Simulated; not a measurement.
**BH2 (doublet): correlated methods under varied settings at a displaced geometry (v1)**

Aim: run BH2 (doublet) at one geometry under a spread of methods and options, and see what each costs and gives.

Computed with an electronic-structure code, Gaussian basis. Level: the settings change from run to run.

24 further runs of the same task are left out: 5 for a known fault of the program, 8 that didn't finish, 11 set aside as unsound or not needed.

**1. What is computed**

The geometry is a PBE0/def2-TZVP stationary point (not a proven minimum) with its atoms shifted at random (size 0.040 Å).

3 atoms, charge 0, spin multiplicity 2.

Atoms are counted from 1 here; the program's logs count them from 0.

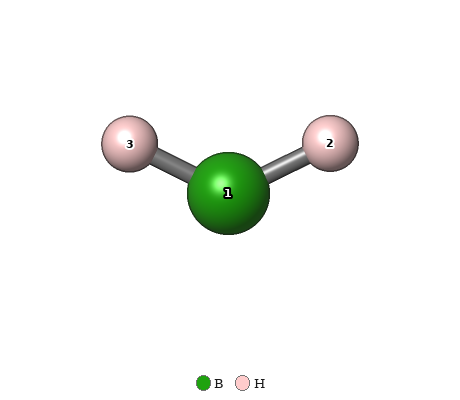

The structure; boron green, hydrogen pink; atoms are numbered from 1 in the order of the file.

Geometry (Å):

```xyz
3

B    -0.0036   -0.0821    0.0051
H    -0.0045    0.4108   -1.0831
H     0.0435    0.4701    1.0283
```

**2. BCCD on UHF/6-31G***

File in.yaml:

```yaml
crystal:
  periodic: [false, false, false]
  atoms:
    - {symbol: B, position_ang: [-0.003638, -0.082130, 0.005101]}
    - {symbol: H, position_ang: [-0.004471, 0.410801, -1.083060]}
    - {symbol: H, position_ang: [0.043493, 0.470111, 1.028343]}
basis:
  gaussian: {orbitals: "6-31G*"}
magnetization: {spin_polarized: true, initial_magnetization: 1}
correlation: {method: bccd, electrons: all}
scf: {omitted_lower_state_checks: [cluster_reference]}
```

Run with:

```
> dft run in.yaml --threads 1 --pin off --events-out ev --progress --plain --max-ram 2393MiB
```

Standard output:

```text
Functional definition: HF
  name "HF"
  cite "Fock, Z. Phys. 61, 126 (1930) doi:10.1007/BF01340294"
  parent pbe
  exchange = exact_x
  correlation = 0
these checks for a lower state are left out or cut short: cluster_reference
203 factors; integrals over basis functions are off by at most 6.6e-4 eV
mean field evaluation 1: about -700.0126 eV, gradient 7.5e0 eV
mean field evaluation 2: about -700.0130 eV, gradient 7.5e0 eV
mean field evaluation 4: about -700.6666 eV, gradient 7.0e-1 eV
mean field evaluation 8: about -700.6770 eV, gradient 1.7e-3 eV
mean field evaluation 16: about -700.6716 eV, gradient 6.9e-1 eV
mean field -700.67696028 eV, -25.7494033546 hartree, gradient 3.7e-6 eV, S^2 0.752230; 2 other end points of the search recorded, 0 dependent functions left out
reference -700.67696028 eV, -25.7494033546 hartree; 4, 3 occupied and 15, 16 virtual orbitals, 203 factors
second order -1.59765521 eV of doubles, -0.00000000 eV of singles
cycle   1  -1.91315259 eV  change   -3.2e-1 eV  update   3.9e-2
cycle   2  -2.02883654 eV  change   -1.2e-1 eV  update   1.4e-2
cycle   3  -2.03506320 eV  change   -6.2e-3 eV  update   4.5e-3
cycle   4  -2.03525522 eV  change   -1.9e-4 eV  update   1.2e-3
cycle   5  -2.03533846 eV  change   -8.3e-5 eV  update   2.8e-4
cycle   6  -2.03532366 eV  change    1.5e-5 eV  update   7.2e-5
cycle   7  -2.03534021 eV  change   -1.7e-5 eV  update   1.8e-5
cycle   8  -2.03533423 eV  change    6.0e-6 eV  update   5.2e-6
Total energy: -702.71229452 eV, -25.8242005081 hartree
Checks for a lower state left out: cluster_reference
```

Wall time 0.21 s (1 thread of Arm Neoverse V2, shared host).

From the report: ⟨S²⟩ of the determinant 0.752 (pure doublet: 0.75); correlation -2.0353 eV; largest double amplitude 0.05.

**3. MP2 on UHF/6-31++G****

Edit in.yaml of step 2 so:

```diff
@@ -7,5 +7,4 @@
 basis:
-  gaussian: {orbitals: "6-31G*"}
+  gaussian: {orbitals: "6-31++G**"}
 magnetization: {spin_polarized: true, initial_magnetization: 1}
-correlation: {method: bccd, electrons: all}
-scf: {omitted_lower_state_checks: [cluster_reference]}
+correlation: {method: mp2, electrons: valence}
```

Launched as before.

Standard output:

```text
Functional definition: HF
  name "HF"
  cite "Fock, Z. Phys. 61, 126 (1930) doi:10.1007/BF01340294"
  parent pbe
  exchange = exact_x
  correlation = 0
281 factors; integrals over basis functions are off by at most 1.2e-3 eV
mean field evaluation 1: about -700.1035 eV, gradient 7.5e0 eV
mean field evaluation 2: about -700.1039 eV, gradient 7.5e0 eV
mean field evaluation 4: about -700.7759 eV, gradient 6.4e-1 eV
mean field evaluation 8: about -700.7851 eV, gradient 1.3e-3 eV
mean field evaluation 16: about -700.7800 eV, gradient 6.7e-1 eV
mean field -700.78510044 eV, -25.7533774319 hartree, gradient 3.9e-6 eV, S^2 0.752370; 2 other end points of the search recorded, 0 dependent functions left out
1 core orbitals not correlated: weight in the atoms' cores, before any rotation towards them, 1.000 or more for the frozen orbitals, at most 0.000 for the correlated occupied ones
reference -700.78510044 eV, -25.7533774319 hartree; 3, 2 occupied and 27, 28 virtual orbitals, 281 factors
second order -1.83902688 eV of doubles, -0.00000000 eV of singles
Total energy: -702.62412732 eV, -25.8209604231 hartree
```

Wall time 0.09 s (1 thread of Arm Neoverse V2, shared host).

From the report: ⟨S²⟩ of the determinant 0.752 (pure doublet: 0.75).

**4. CCSD(T)/pcseg-2**

Edit in.yaml of step 3 so:

```diff
@@ -7,4 +7,5 @@
 basis:
-  gaussian: {orbitals: "6-31++G**"}
+  gaussian: {orbitals: pcseg-2}
 magnetization: {spin_polarized: true, initial_magnetization: 1}
-correlation: {method: mp2, electrons: valence}
+hamiltonian: {xc: {name: PBE0}}
+correlation: {method: ccsd_t, electrons: outside_noble_gas}
```

Launched as before.

Standard output, shortened:

```text
Functional definition: PBE0
  name "PBE0"
  cite "Adamo & Barone, J. Chem. Phys. 110, 6158 (1999) doi:10.1063/1.478522"
  cite "Perdew, Burke & Ernzerhof, Phys. Rev. Lett. 77, 3865 (1996) doi:10.1103/PhysRevLett.77.3865"
  parent pbe
[...]
329 factors; integrals over basis functions are off by at most 1.3e-3 eV
[...]
mean field -704.62157747 eV, -25.8943653624 hartree, gradient 4.0e-6 eV, S^2 0.751694; 2 other end points of the search recorded, 0 dependent functions left out
1 core orbitals not correlated: weight in the atoms' cores, before any rotation towards them, 1.000 or more for the frozen orbitals, at most 0.000 for the correlated occupied ones
reference -700.84004522 eV, -25.7553966153 hartree; 3, 2 occupied and 54, 55 virtual orbitals, 329 factors
second order -2.26072567 eV of doubles, -0.05317468 eV of singles
cycle   1  -2.64642221 eV  change   -3.3e-1 eV  update   3.8e-2
[...]
cycle   9  -2.76948105 eV  change    6.5e-7 eV  update   2.5e-6
perturbative correction -0.05092258 eV, -0.0018713704 hartree
Total energy: -703.66044885 eV, -25.8590445369 hartree
```

It took 1.1 s on 1 thread of Arm Neoverse V2, shared host.

From the report: ⟨S²⟩ of the determinant 0.752 (pure doublet: 0.75); correlation -2.8204 eV; T1 0.010; largest double amplitude 0.04. The orbitals are Kohn-Sham ones, so correlation energy and T1 don't compare with those on Hartree-Fock orbitals.

**5. MP2 on ROHF/def2-SVP**

File in.yaml:

```yaml
crystal:
  periodic: [false, false, false]
  atoms:
    - {symbol: B, position_ang: [-0.003638, -0.082130, 0.005101]}
    - {symbol: H, position_ang: [-0.004471, 0.410801, -1.083060]}
    - {symbol: H, position_ang: [0.043493, 0.470111, 1.028343]}
basis:
  gaussian: {orbitals: def2-SVP}
magnetization: {spin_polarized: false, initial_magnetization: 1}
correlation: {method: mp2, electrons: all}
scf: {lower_state_search: off}
```

Same command.

Standard output:

```text
Functional definition: HF
  name "HF"
  cite "Fock, Z. Phys. 61, 126 (1930) doi:10.1007/BF01340294"
  parent pbe
  exchange = exact_x
  correlation = 0
these checks for a lower state are left out or cut short: stability, starts, cluster_reference, orbital_swaps, neighbouring_geometries, increment
250 factors; integrals over basis functions are off by at most 8.6e-4 eV
mean field evaluation 1: about -699.4839 eV, gradient 8.8e0 eV
mean field evaluation 2: about -699.4840 eV, gradient 8.8e0 eV
mean field evaluation 4: about -700.1335 eV, gradient 3.2e-1 eV
mean field evaluation 8: about -700.1349 eV, gradient 4.6e-4 eV
mean field -700.13485069 eV, -25.7294811944 hartree, gradient 3.2e-6 eV, S^2 0.750000; 0 other end points of the search recorded, 0 dependent functions left out
reference -700.13485069 eV, -25.7294811944 hartree; 4, 3 occupied and 20, 21 virtual orbitals, 250 factors
second order -1.86220495 eV of doubles, -0.02056332 eV of singles
Total energy: -702.01761896 eV, -25.7986716521 hartree
Checks for a lower state left out: stability, starts, cluster_reference, orbital_swaps, neighbouring_geometries, increment
```

Wall time 0.06 s (1 thread of Arm Neoverse V2, shared host).

**6. NEVPT2(5,4)/def2-SVPD**

File in.yaml:

```yaml
crystal:
  periodic: [false, false, false]
  atoms:
    - {symbol: B, position_ang: [-0.003638, -0.082130, 0.005101]}
    - {symbol: H, position_ang: [-0.004471, 0.410801, -1.083060]}
    - {symbol: H, position_ang: [0.043493, 0.470111, 1.028343]}
basis:
  gaussian: {orbitals: def2-SVPD, point_charges: [{charge: 0.50, position_ang: [3.866, 0.578, -0.171]}]}
magnetization: {spin_polarized: false, initial_magnetization: 1}
correlation: {method: sc_nevpt2, electrons: outside_noble_gas, active_space: {window: {electrons: 5, orbitals: 4}, states: [{multiplicity: 2, weights: [1, 1]}]}}
scf: {lower_state_search: light}
output: {forces: true}
```

Launched as before.

Standard output, shortened:

```text
Functional definition: HF
  name "HF"
  cite "Fock, Z. Phys. 61, 126 (1930) doi:10.1007/BF01340294"
  parent pbe
[...]
595 factors; integrals over basis functions are off by at most 2.4e-7 eV
[...]
mean field -700.10205463 eV, -25.7282759615 hartree, gradient 2.9e-6 eV, S^2 0.750000; 2 other end points of the search recorded, 0 dependent functions left out
reference -700.10205463 eV, -25.7282759615 hartree; 4, 3 occupied and 32, 33 virtual orbitals, 595 factors
state -700.20979361 eV, -25.7322352959 hartree
state -698.94385910 eV, -25.6857130606 hartree
state -700.20979361 eV, -25.7322352959 hartree; corrected -701.83717642 eV, -25.7920405113 hartree
state -698.94385910 eV, -25.6857130606 hartree; corrected -700.73190458 eV, -25.7514225201 hartree
[...]
Total energy: -701.28454050 eV, -25.7717315157 hartree
Atom 0 at    -0.003638    -0.082130     0.005101 Å, force     0.047719     1.178239    -0.842703 eV/Å
Atom 1 at    -0.004471     0.410801    -1.083060 Å, force    -0.033966    -0.799694    -0.348511 eV/Å
Atom 2 at     0.043493     0.470111     1.028343 Å, force     0.016135    -0.375829     1.190612 eV/Å
Dipole moment:    -0.092764    -0.038274     0.008401 e Å
```

Wall time 0.42 s (1 thread of Arm Neoverse V2, shared host).

From the report: 24 determinants; active occupations (of the averaged states) 2.00, 1.99, 0.51, 0.51.

**7. CCSD on ROHF/cc-pVTZ**

File in.yaml:

```yaml
crystal:
  periodic: [false, false, false]
  atoms:
    - {symbol: B, position_ang: [-0.003638, -0.082130, 0.005101]}
    - {symbol: H, position_ang: [-0.004471, 0.410801, -1.083060]}
    - {symbol: H, position_ang: [0.043493, 0.470111, 1.028343]}
basis:
  gaussian: {orbitals: cc-pVTZ}
magnetization: {spin_polarized: false, initial_magnetization: 1}
hamiltonian: {pseudopotentials: {relativity: scalar}}
correlation: {method: ccsd, electrons: all, diis_vectors: 1}
```

Same command.

Standard output, shortened:

```text
Functional definition: HF
  name "HF"
  cite "Fock, Z. Phys. 61, 126 (1930) doi:10.1007/BF01340294"
  parent pbe
[...]
325 factors; integrals over basis functions are off by at most 8.3e-4 eV
[...]
mean field -701.10452661 eV, -25.7651161271 hartree, gradient 1.5e-6 eV, S^2 0.750000; 3 other end points of the search recorded, 0 dependent functions left out
determinant -701.10452661 eV, -25.7651161271 hartree, with singles and doubles -704.25942546 eV, -25.8810565216 hartree
determinant -699.61916962 eV, -25.7105302646 hartree, with singles and doubles -703.03149092 eV, -25.8359307593 hartree
reference -701.10452661 eV, -25.7651161271 hartree; 4, 3 occupied and 54, 55 virtual orbitals, 325 factors
second order -2.55457067 eV of doubles, -0.02446719 eV of singles
cycle   1  -3.08470247 eV  change   -4.1e-1 eV  update   1.5e-2
[...]
cycle   9  -3.09280924 eV  change    2.2e-6 eV  update   4.5e-6
Total energy: -704.19733584 eV, -25.8787747702 hartree
Relativity: scalar
```

It took 0.78 s on 1 thread of Arm Neoverse V2, shared host.

From the report: correlation -3.0928 eV; T1 0.013; largest double amplitude 0.04.

**8. CCSDT(Q)/B on UHF/6-31G**

File in.yaml:

```yaml
crystal:
  periodic: [false, false, false]
  atoms:
    - {symbol: B, position_ang: [-0.003638, -0.082130, 0.005101]}
    - {symbol: H, position_ang: [-0.004471, 0.410801, -1.083060]}
    - {symbol: H, position_ang: [0.043493, 0.470111, 1.028343]}
basis:
  gaussian: {orbitals: 6-31G}
magnetization: {spin_polarized: true, initial_magnetization: 1}
correlation: {method: ccsdt_q_b, electrons: all}
output: {forces: true}
```

Same command.

Standard output, shortened:

```text
Functional definition: HF
  name "HF"
  cite "Fock, Z. Phys. 61, 126 (1930) doi:10.1007/BF01340294"
  parent pbe
[...]
286 factors; integrals over basis functions are off by at most 8.9e-8 eV
[...]
mean field -700.38996737 eV, -25.7388565594 hartree, gradient 2.2e-6 eV, S^2 0.752116; 4 other end points of the search recorded, 0 dependent functions left out
determinant -700.38996737 eV, -25.7388565594 hartree, with singles and doubles -701.84550423 eV, -25.7923465526 hartree
determinant -699.01408478 eV, -25.6882938069 hartree, with singles and doubles -700.60375398 eV, -25.7467130726 hartree
reference -700.38996737 eV, -25.7388565594 hartree; 4, 3 occupied and 9, 10 virtual orbitals, 286 factors
second order -1.07587123 eV of doubles, -0.00000000 eV of singles
cycle   1  -1.33652921 eV  change   -2.6e-1 eV  update   3.8e-2
[...]
cycle  11  -1.47889790 eV  change    1.7e-7 eV  update   5.3e-7
perturbative correction -0.00027209 eV, -0.0000099991 hartree
[...]
Total energy: -701.86913736 eV, -25.7932150539 hartree
Atom 0 at    -0.003638    -0.082130     0.005101 Å, force    -0.039098    -0.516582    -0.724382 eV/Å
Atom 1 at    -0.004471     0.410801    -1.083060 Å, force    -0.002498     0.054362    -0.232261 eV/Å
Atom 2 at     0.043493     0.470111     1.028343 Å, force     0.041596     0.462220     0.956643 eV/Å
Dipole moment:     0.002891     0.061018     0.004973 e Å
```

Wall time 4.4 s (1 thread of Arm Neoverse V2, shared host).

From the report: ⟨S²⟩ of the determinant 0.752 (pure doublet: 0.75); correlation -1.4792 eV; T1 0.005; largest double amplitude 0.06.

**9. CCSD on ROHF/cc-pVTZ**

File in.yaml:

```yaml
crystal:
  periodic: [false, false, false]
  atoms:
    - {symbol: B, position_ang: [-0.003638, -0.082130, 0.005101]}
    - {symbol: H, position_ang: [-0.004471, 0.410801, -1.083060]}
    - {symbol: H, position_ang: [0.043493, 0.470111, 1.028343]}
basis:
  gaussian: {orbitals: cc-pVTZ}
magnetization: {spin_polarized: false, initial_magnetization: 1}
correlation: {method: ccsd, electrons: outside_noble_gas}
output: {forces: true}
```

The command is unchanged.

Standard output, shortened:

```text
Functional definition: HF
  name "HF"
  cite "Fock, Z. Phys. 61, 126 (1930) doi:10.1007/BF01340294"
  parent pbe
[...]
325 factors; integrals over basis functions are off by at most 8.3e-4 eV
[...]
mean field -700.93021227 eV, -25.7587101932 hartree, gradient 1.5e-6 eV, S^2 0.750000; 3 other end points of the search recorded, 0 dependent functions left out
determinant -700.93021227 eV, -25.7587101932 hartree, with singles and doubles -703.78209368 eV, -25.8635149022 hartree
determinant -699.44549798 eV, -25.7041479497 hartree, with singles and doubles -702.55027733 eV, -25.8182464863 hartree
1 core orbitals not correlated: weight in the atoms' cores, before any rotation towards them, 1.000 or more for the frozen orbitals, at most 0.000 for the correlated occupied ones
reference -700.93021227 eV, -25.7587101932 hartree; 3, 2 occupied and 54, 55 virtual orbitals, 325 factors
second order -2.25204431 eV of doubles, -0.02411621 eV of singles
cycle   1  -2.76953872 eV  change   -2.2e-1 eV  update   1.4e-2
[...]
cycle  10  -2.77618904 eV  change   -8.1e-8 eV  update   4.5e-7
[...]
Total energy: -703.70640131 eV, -25.8607332587 hartree
Atom 0 at    -0.003638    -0.082130     0.005101 Å, force    -0.021378    -0.136130    -0.707549 eV/Å
Atom 1 at    -0.004471     0.410801    -1.083060 Å, force    -0.003020    -0.116103     0.106272 eV/Å
Atom 2 at     0.043493     0.470111     1.028343 Å, force     0.024397     0.252234     0.601277 eV/Å
Dipole moment:     0.004430     0.095593     0.003200 e Å
```

It took 2.3 s on 1 thread of Arm Neoverse V2, shared host.

From the report: correlation -2.7762 eV; T1 0.015; largest double amplitude 0.04.

**10. BCCD on UHF/def2-SVP**

File in.yaml:

```yaml
crystal:
  periodic: [false, false, false]
  atoms:
    - {symbol: B, position_ang: [-0.003638, -0.082130, 0.005101]}
    - {symbol: H, position_ang: [-0.004471, 0.410801, -1.083060]}
    - {symbol: H, position_ang: [0.043493, 0.470111, 1.028343]}
basis:
  gaussian: {orbitals: def2-SVP, fitting: {mean_field: def2-universal-jkfit}}
magnetization: {spin_polarized: true, initial_magnetization: 1}
correlation: {method: bccd, electrons: outside_noble_gas, diis_vectors: 4}
```

The command is unchanged.

Standard output, shortened:

```text
Functional definition: HF
  name "HF"
  cite "Fock, Z. Phys. 61, 126 (1930) doi:10.1007/BF01340294"
  parent pbe
[...]
111 factors; integrals over basis functions are off by at most 2.8e-1 eV
[...]
mean field -700.16580065 eV, -25.7306185844 hartree, gradient 2.6e-6 eV, S^2 0.752612; 3 other end points of the search recorded, 0 dependent functions left out
determinant -700.16580065 eV, -25.7306185844 hartree, with singles and doubles -702.47920472 eV, -25.8156346158 hartree
determinant -698.78774338 eV, -25.6799759137 hartree, with singles and doubles -701.21343223 eV, -25.7691183350 hartree
1 core orbitals not correlated: weight in the atoms' cores, before any rotation towards them, 1.000 or more for the frozen orbitals, at most 0.000 for the correlated occupied ones
reference -700.16580065 eV, -25.7306185844 hartree; 3, 2 occupied and 20, 21 virtual orbitals, 111 factors
second order -1.80054822 eV of doubles, -0.00000000 eV of singles
cycle   1  -2.31312894 eV  change    2.8e-4 eV  update   1.1e-3
[...]
cycle   6  -2.31295349 eV  change   -2.2e-6 eV  update   2.1e-6
Total energy: -702.47875414 eV, -25.8156180573 hartree
```

Wall time 0.27 s (1 thread of Arm Neoverse V2, shared host).

From the report: ⟨S²⟩ of the determinant 0.753 (pure doublet: 0.75); correlation -2.3130 eV; largest double amplitude 0.05.

**11. The runs in one table**

Where basis and cores are those of an earlier UCCSDT(Q)/cc-pVTZ run (-703.7725 eV), and the state is the same kind, the miss against it is given.

| level | correlated | functions | energy (eV) | from UCCSDT(Q) (meV) | time |
| --- | --- | --- | --- | --- | --- |
| BCCD on UHF/6-31G* | all | 19 | -702.7123 |  | 0.21 s |
| MP2 on UHF/6-31++G** | valence | 31 | -702.6241 |  | 0.09 s |
| CCSD(T)/pcseg-2 (on PBE0 orbitals) | outside noble gas | 58 | -703.6604 |  | 1.1 s |
| MP2 on ROHF/def2-SVP | all | 24 | -702.0176 |  | 0.06 s |
| NEVPT2(5,4)/def2-SVPD (mean of several states, beside a point charge) | outside noble gas | 36 | -701.2845 |  | 0.42 s |
| CCSD on ROHF/cc-pVTZ (relativity set) | all | 58 | -704.1973 |  | 0.78 s |
| CCSDT(Q)/B on UHF/6-31G | all | 13 | -701.8691 |  | 4.4 s |
| CCSD on ROHF/cc-pVTZ | outside noble gas | 58 | -703.7064 | 66.1 | 2.3 s |
| BCCD on UHF/def2-SVP | outside noble gas | 24 | -702.4788 |  | 0.27 s |

**12. What came out**

| quantity | value |
| --- | --- |
| runs | 9 |
| quickest | MP2 on ROHF/def2-SVP, 0.06 s |
| slowest | CCSDT(Q)/B on UHF/6-31G, 4.4 s |

**Reading.** Total energies in different bases, with other cores or another treatment of relativity can't be set against each other. CCSDT(Q)/B on UHF/6-31G took 74 times as long as MP2 on ROHF/def2-SVP; the jobs differ in more than the method.
